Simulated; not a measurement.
**Single-point calculation of Fe5Co3 (part 1 of 2)**

Fe5Co3 (Im-3m, 8 atoms in the cell), computed with DFT PBEsol, scalar-relativistic, plane waves, PAW, spin-polarised.

The structure derives from a Materials Project entry. Figures and captions count atoms from 1; the log counts them from 0 in places.

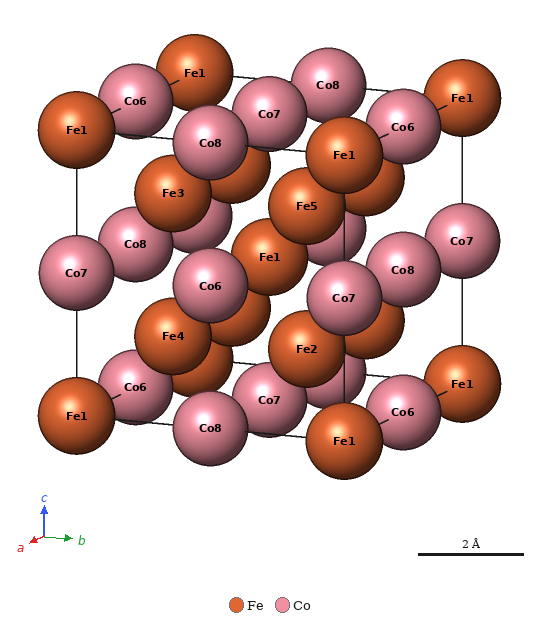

Figure 1. The structure (spheres-only view of the cell 2 times as large as that of the calculation, set on its symmetry axes, seen slightly off an axis; atoms are numbered from 1 in the order of the input). An atom can appear more than once, as a periodic image.

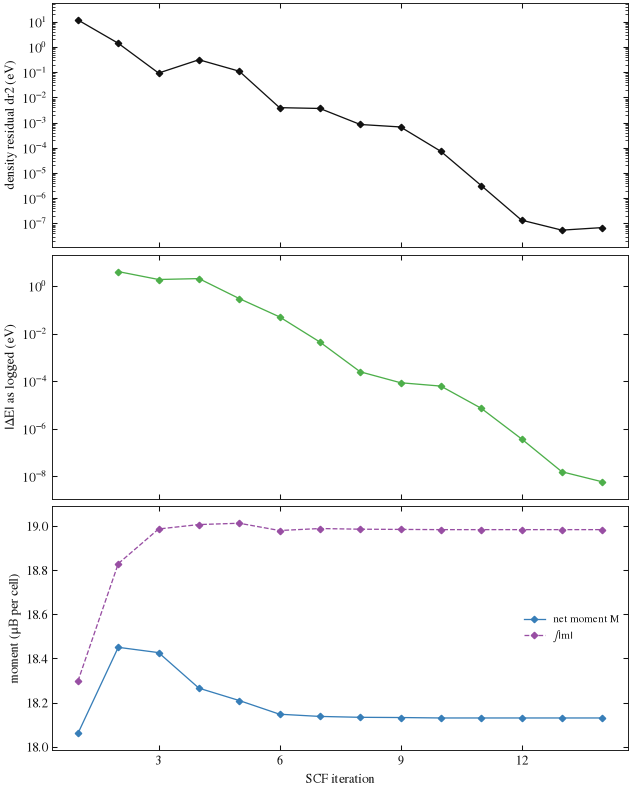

Figure 2. Convergence of the self-consistent field: density residual dr2, size of the energy change and magnetic moment against the SCF iteration. The residual comes down, with one marked jump up, by a factor of about 3, at step 4. The net moment starts and ends at 18.1 μB per cell.

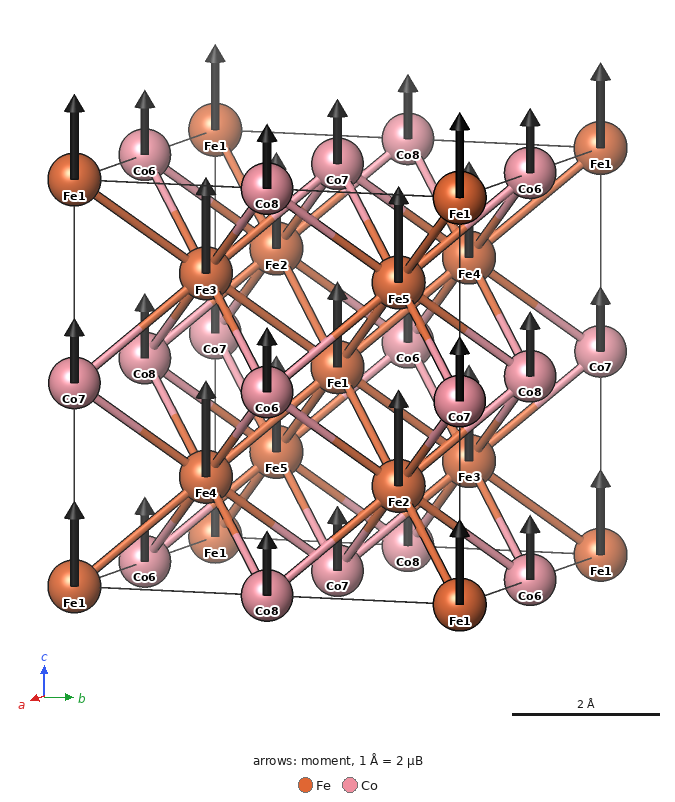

Figure 3. Magnetic moments of the sites as black arrows (ball-and-stick view of the cell 2 times as large as that of the calculation, set on its symmetry axes, seen slightly off an axis; atoms are numbered from 1 in the order of the input); small moments hardly show. The run is collinear, so the axis drawn is arbitrary. Site moments: Fe2, Fe3, Fe4, Fe5 (2.66 μB); Fe1 (2.37 μB); all 3 Co atoms (1.80 μB). They are counted near the atoms and needn't add up to the moment of the cell.

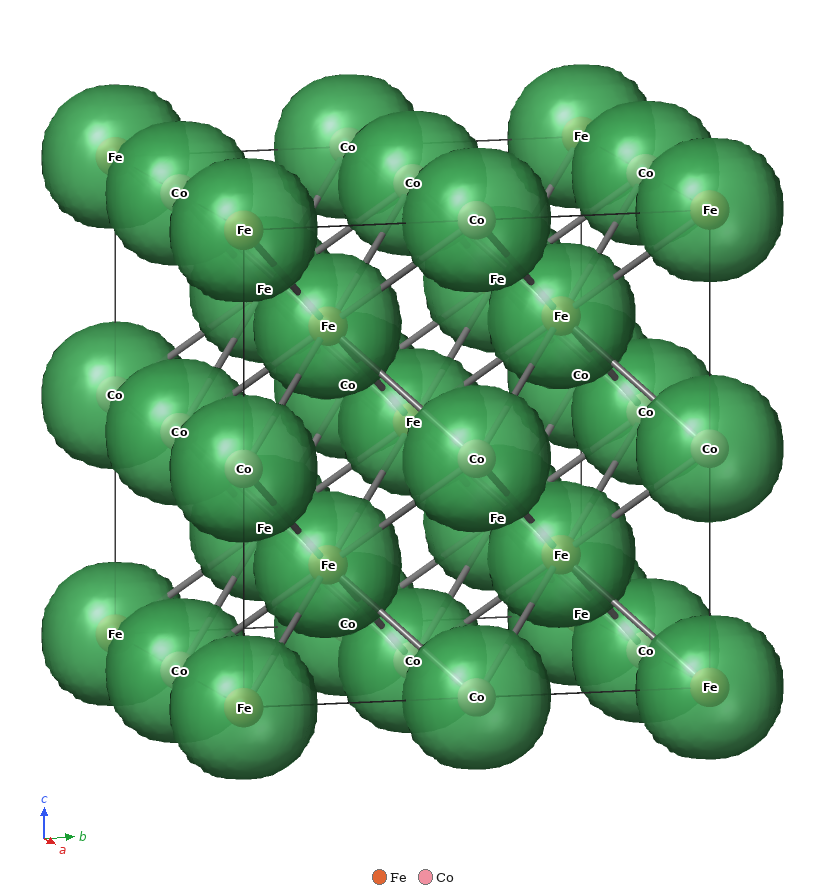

Figure 4. Isosurface of the valence charge density (pseudo) at 0.8 e/Å³ (green), seen slightly off an axis. Sticks mark near contacts. The outline is the cell set on symmetry axes. At this value the density breaks into separate islands; it holds about 80 % of the electrons treated as valence (semicore included). It is pinched off along the Fe–Fe (2.43 Å) and Fe–Co (2.43 Å) contacts. On the grid the lowest density along these lines, outside the cores, is 0.38 e/Å³ (Fe–Fe, 2.43 Å) and 0.37 e/Å³ (Fe–Co, 2.43 Å). The fields are those of the smooth PAW valence density.

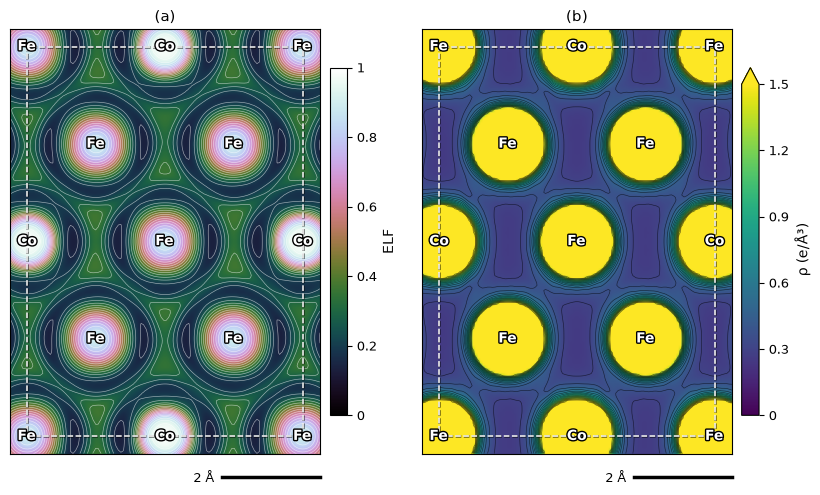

Figure 5. (a) electron localisation function; (b) valence pseudo-density on the (110) plane of the conventional cell. Atoms in the plane: Fe and Co. Fe–Fe (2.43 Å): the density is about 0.38 e/Å³ at the midpoint; the ELF is about 0.25 at the midpoint (no shared electron pair). Fe–Co (2.43 Å): ρ at the midpoint is about 0.39 e/Å³; the ELF is about 0.25 at the midpoint (no shared electron pair). Away from the nuclei the density in this plane falls to 0.25 e/Å³ at its lowest. The strong features right at Fe and Co lie inside the PAW spheres (semicore, d or f shells) and say nothing about bonding.

The input and output of the run follow.

Input:
```yaml
crystal:
  lattice:
    - [-2.8045355402, 2.8045355402, 2.8045355402]
    - [2.8045355402, -2.8045355402, 2.8045355402]
    - [2.8045355402, 2.8045355402, -2.8045355402]
  atoms:
    - { symbol: Fe, position: [0.0, 0.0, 0.0], spin: 2.64 }
    - { symbol: Fe, position: [0.0, 0.0, 0.5], spin: 2.95 }
    - { symbol: Fe, position: [0.0, 0.5, 0.0], spin: 2.95 }
    - { symbol: Fe, position: [0.5, 0.0, 0.0], spin: 2.95 }
    - { symbol: Fe, position: [0.5, 0.5, 0.5], spin: 2.95 }
    - { symbol: Co, position: [0.0, 0.5, 0.5], spin: 1.99 }
    - { symbol: Co, position: [0.5, 0.5, 0.0], spin: 1.99 }
    - { symbol: Co, position: [0.5, 0.0, 0.5], spin: 1.99 }
basis:
  ecutwfc: 420
kpoints:
  mp_grid: { grid: [8, 8, 8] }
hamiltonian:
  xc: pbesol
scf:
  occupations: { method: gaussian, width: 0.15 }
output:
  forces: true
  stress: true
  eigenvalues: true
  populations: true
  write_density: true
  write_potential: true
  elf: true
  volumetric_format: npy
magnetization:
  spin_polarized: true
```

Launched with:
```bash
dft run input.yaml --threads 2 --pin off --max-ram 5120MiB --backend cpu --events-out ev --progress --plain --runs-dir out
```

What the program printed:
```
Engine: dft, aarch64-unknown-linux-gnu
Pseudopotentials: kind: paw
Pseudopotential: Fe, paw, valence charge 16, recommended cutoff 420 eV (normal), Fe.paw
Pseudopotential: Co, paw, valence charge 17, recommended cutoff 420 eV (normal), Co.paw
Functional definition: PBEsol
  exchange = pbesol_x
  correlation = pbesol_c
Crystal: 8 atoms, lattice volume = 88.235 Å³
Basis set: ecut = 420 eV, 1721 PW (Γ), exchange–correlation on 72×72×72 points (8 copies of the dense FFT grid, shifted against one another)
Bands: 91, of which v1, the nominal top of the filled ones, is band 66 counted from 1 (65 counted from 0)
Symmetry: 48 space group operations
Space group: Im-3m (ITA 229), of the structure as read, at distance tolerance 4.5e-5 Å
Magnetic group: BNS 229.140 (UNI 1642), of the structure as read, at distance tolerance 4.5e-5 Å
k-points: 29 of 512
Non-local potential: Fe, projectors of the file, l = 0: 3, l = 1: 2, l = 2: 3, l = 3: 1
Non-local potential: Co, projectors of the file, l = 0: 3, l = 1: 2, l = 2: 3, l = 3: 1
PAW form: soft (Blöchl's): semilocal exchange-correlation on the pseudo side does not see the compensation charge
PAW frozen core: Fe, regenerated for the run's functional, and the local potential with it (the file was generated under x = pbe(κ = 0.804, μ = 0.2195149727645171), c = pbe(β = 0.06672455060314922))
PAW frozen core: Co, regenerated for the run's functional, and the local potential with it (the file was generated under x = pbe(κ = 0.804, μ = 0.2195149727645171), c = pbe(β = 0.06672455060314922))
PAW one-centre angular grid: Fe, 590 points (default); XC on 64 Gauss nodes
PAW one-centre angular grid: Co, 590 points (default); XC on 64 Gauss nodes
Initial density: superposition of atomic densities (chi_scale 0.1, normalization cell)
Starting moments: Σ|m| = 20.41 μB on 8 of 8 sites
Initial wavefunctions: pseudopotential atomic-orbital guess
Functional: x = pbesol(κ = 0.804, μ = 0.12345679012345678), c = pbesol(β = 0.046)
```

The PBEsol single point behind this (8 atoms in its input) took 38 s of wall time on 2 threads of Arm Neoverse V2, with a peak memory of 0.69 GiB. The host was shared, so the time is rough. The program was a development build.
